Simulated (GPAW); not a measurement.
# MoS2: convergence and level of theory in optics

Settings are changed, step by step, from a base run on MoS2. The cell comes from an older database entry, whose edges can differ from later determinations, mostly by under a per cent.

Main program and level: GPAW 26.7.0; DFT, PBE, plane-wave PAW (GPAW data sets), scalar-relativistic, RPA, optical limit.

The database entry behind the starting cell differs from later determinations by our own check (about 0.3 % long), so it need not match the best structure at ambient conditions.

## Step 1: Starting point

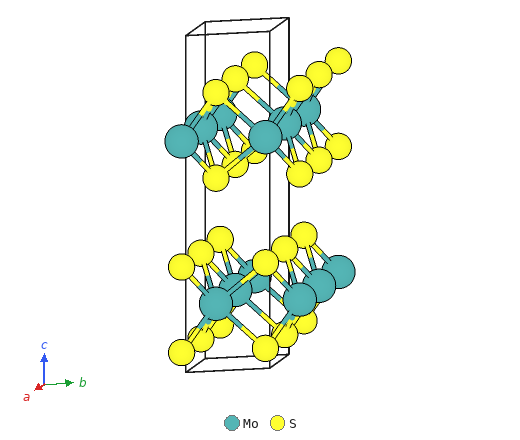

The cell as given, slightly off an axis (molybdenum teal, sulfur yellow). 3×2×1 cells are drawn.

Coordinates:

```cif
data_structure
_symmetry_space_group_name_H-M 'P 1'
_symmetry_Int_Tables_number 1
_cell_length_a 3.1690
_cell_length_b 3.1690
_cell_length_c 12.3240
_cell_angle_alpha 90.000
_cell_angle_beta 90.000
_cell_angle_gamma 120.000
_cell_volume 107.18
loop_
_atom_site_label
_atom_site_type_symbol
_atom_site_fract_x
_atom_site_fract_y
_atom_site_fract_z
_atom_site_occupancy
Mo1 Mo 0.66667 0.33333 0.75000 1
Mo2 Mo 0.33333 0.66667 0.25000 1
S3 S 0.66667 0.33333 0.37700 1
S4 S 0.33333 0.66667 0.87700 1
S5 S 0.66667 0.33333 0.12300 1
S6 S 0.33333 0.66667 0.62300 1
```

## Step 2: Dielectric function, RPA

Local fields let the induced charge screen the field inside the cell, which as a rule lowers ε, most along directions where the density is uneven.

df.py reads:

```python
from gpaw.response.df import DielectricFunction

df = DielectricFunction('full.gpw', frequencies={'type': 'nonlinear', 'domega0': 0.03, 'omega2': 8},
                        ecut=70,
                        eta=0.12,
                        nbands=83,
                        txt='df.txt')
for direction in ['x', 'z']:
    df.get_dielectric_function(xc='RPA', direction=direction, filename=f'df_{direction}.csv')
```

Command:

```sh
$ OMP_NUM_THREADS=1 python df.py
```

Numbers of over 12 decimals in the logs are rounded to 6 here.

Output:

```text
Using integrator: PointIntegrator
NonLinearFrequencyDescriptor(from 0.000 to 91.912 eV, 533 points)
Nonperiodic BCs:  [False False False]
Using integrator: PointIntegrator
NonLinearFrequencyDescriptor(from 0.000 to 91.912 eV, 533 points)
Nonperiodic BCs:  [False False False]

Calculating chi0 body with:
    Ground state adapter containing:
    Number of spins: 1
    Number of kpoints: 432
    Number of irreducible kpoints: 50
    Number of completely occupied states: 26
    Number of partially occupied states: 26

    Linear response parametrization:
    q_c: [0.0, 0.0, 0.0]
[...]
Calculating chi0 optical extensions with:
    Ground state adapter containing:
    Number of spins: 1
    Number of kpoints: 432
    Number of irreducible kpoints: 50
    Number of completely occupied states: 26
    Number of partially occupied states: 26

    Linear response parametrization:
    Number of frequency points: 533
    Planewave cutoff: 70.0
    Number of bands: 83
    Number of planewaves: 149
    Broadening (eta): 0.12
Integrating chi0 head and wings.

Symmetries of q_c:
    Direct symmetries (Uq -> q): 12
    Indirect symmetries (TUq -> q): 0
In total 12 allowed symmetries.

50 groups of equivalent kpoints. 88.425926% reduction.

Integral kind: spectral function wings
```

Run time: 94 s. Hardware: 1 thread of Arm Neoverse V1, shared host; peak memory 0.82 GiB.

This step gave:

- electronic dielectric constant ε∞, mean over x, y and z (by symmetry where fewer were run): 11.05
- main peak of Im epsilon, first axis: 2.999 eV

The Im ε has structure finer than the step of the table below, so its rows give means over 0.5 eV, whole bins alone (the curve runs from 0 to 14.0 eV). Peaks (eV: height): E ∥ x 3.02: 23.1; E ∥ z 2.47: 4.79, 7.61: 4.46, 9.62: 7.43.

Values under the direct gap are tails of Lorentzian lines. Im ε against photon energy; means over each step:

```tsv
photon energy (eV)	E ∥ x	E ∥ z
0.5	0.154	0.0305
1.0	0.413	0.0737
1.5	1.72	0.167
2.0	5.70	0.650
2.5	14.6	3.99
3.0	21.9	3.78
3.5	15.2	2.98
4.0	14.0	2.96
4.5	12.1	2.50
5.0	9.70	2.32
5.5	8.76	2.46
6.0	6.53	2.70
6.5	5.59	2.61
7.0	4.63	3.15
7.5	3.77	3.99
8.0	2.72	3.53
8.5	1.97	3.01
9.0	2.51	4.10
9.5	3.07	6.84
10.0	3.91	7.09
10.5	4.03	6.50
11.0	3.95	5.65
11.5	3.41	5.58
12.0	2.83	4.51
12.5	2.40	3.58
13.0	2.40	2.87
13.5	1.87	1.89
```

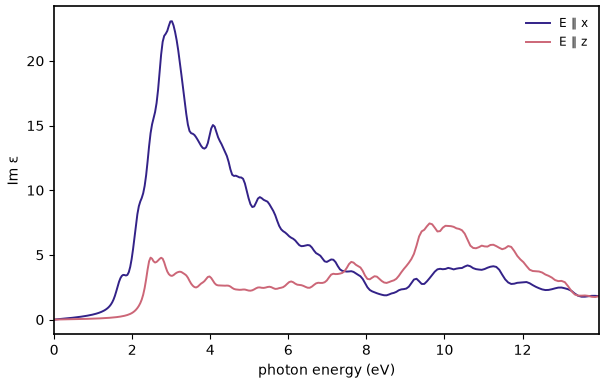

Im ε, plotted against photon energy.

## Step 3: ALDA kernel with scissors of 2 eV

The adiabatic LDA kernel adds short-range exchange and correlation to the response; in crystals it binds no excitons.

This step: DFT, PBE, plane-wave PAW (GPAW data sets), scalar-relativistic, linear-response TDDFT with the ALDA kernel, optical limit (GPAW 26.7.0).

Edit df.py of step 2 so:

```diff
@@ -6,4 +6,5 @@
                         nbands=83,
+                        eshift=2,
                         txt='df.txt')
 for direction in ['x', 'z']:
-    df.get_dielectric_function(xc='RPA', direction=direction, filename=f'df_{direction}.csv')
+    df.get_dielectric_function(xc='ALDA', direction=direction, filename=f'df_{direction}.csv')
```

Command:

```sh
$ OMP_NUM_THREADS=1 python df.py
```

Output:

```text
Using integrator: PointIntegrator
NonLinearFrequencyDescriptor(from 0.000 to 91.912 eV, 533 points)
Nonperiodic BCs:  [False False False]
Using integrator: PointIntegrator
NonLinearFrequencyDescriptor(from 0.000 to 91.912 eV, 533 points)
Nonperiodic BCs:  [False False False]

Calculating chi0 body with:
    Ground state adapter containing:
    Number of spins: 1
    Number of kpoints: 432
    Number of irreducible kpoints: 50
    Number of completely occupied states: 26
    Number of partially occupied states: 26

    Linear response parametrization:
    q_c: [0.0, 0.0, 0.0]
[...]
Calculating chi0 optical extensions with:
    Ground state adapter containing:
    Number of spins: 1
    Number of kpoints: 432
    Number of irreducible kpoints: 50
    Number of completely occupied states: 26
    Number of partially occupied states: 26

    Linear response parametrization:
    Number of frequency points: 533
    Planewave cutoff: 70.0
    Number of bands: 83
    Number of planewaves: 149
    Broadening (eta): 0.12
Integrating chi0 head and wings.

Symmetries of q_c:
    Direct symmetries (Uq -> q): 12
    Indirect symmetries (TUq -> q): 0
In total 12 allowed symmetries.

50 groups of equivalent kpoints. 88.425926% reduction.

Integral kind: spectral function wings
```

Elapsed: 2 min, on 1 thread; peak memory 1.7 GiB.

This step gave:

* electronic dielectric constant ε∞, mean over x, y and z (by symmetry where fewer were run): 8.012
* main peak of Im epsilon, first axis: 4.814 eV

The runs together, line E ∥ x. Table of Im ε, E ∥ x by photon energy; read off at these points:

```tsv
photon energy (eV)	base run	ALDA kernel with scissors of 2 eV
0.00	0	0
0.50	0.151	0.0319
1.00	0.395	0.0678
1.50	1.42	0.113
2.00	4.99	0.179
2.50	14.9	0.288
3.00	23.1	0.521
3.50	14.4	1.63
4.00	14.5	5.80
4.50	11.8	17.2
4.79	11.0	23.3
5.00	9.20	22.9
5.50	8.97	13.8
6.00	6.50	14.9
6.50	5.76	12.3
7.00	4.48	9.62
7.50	3.71	9.27
8.00	2.64	6.67
8.50	1.88	5.68
9.00	2.38	4.49
9.50	2.81	3.68
10.00	3.91	2.52
10.50	4.07	1.85
10.59	4.19	1.94
11.00	3.88	2.46
11.50	3.37	3.01
12.00	2.88	4.12
12.50	2.34	4.27
13.00	2.48	4.06
13.50	1.78	3.42
```

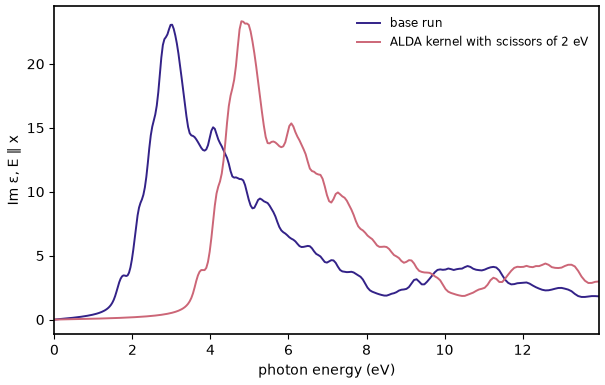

Im ε, E ∥ x against photon energy.

ε∞ goes from 11.0 to 8.01 and the main peak goes from 3.00 to 4.81 eV, at 1.3 times the base run's time. Kernel and scissors change together here, so their effects are mixed.

## Step 4: What came out

| Property | Result |
| --- | --- |
| electronic dielectric constant ε∞, mean over x, y and z (by symmetry where fewer were run) (RPA) | 11.0 |
| main peak of Im epsilon, first axis | 3.00 eV |

**Reading.** ε∞ moves in “ALDA kernel with scissors of 2 eV” (-27 %). Local fields change the static value along x from 14.62 to 13.63 (-7 %). In the base spectrum excitons and phonon-assisted transitions are missing; PBE gaps are as a rule too small, which pulls the onset down and ε∞ up. The sum runs over mesh points, so small or evenly spaced maxima can still be ripples of the mesh. In this version of GPAW the matrix elements of the optical limit are incomplete, which can lower ε − 1 by up to a tenth where first-row anions or d states rule, and shift it by more in d metals.

[Machine, clock and banner lines and Python warnings are left out of the logs.]

[Logs are printed without paths, hosts, clocks, repeated set-up lines and the standing remarks that a program may print on its own settings, such as how far it seeks lower states.]

[Hosts, paths, dates, database ids (printed as entryN), source tags and the programs' standing remarks are cut or masked in the printed files.]
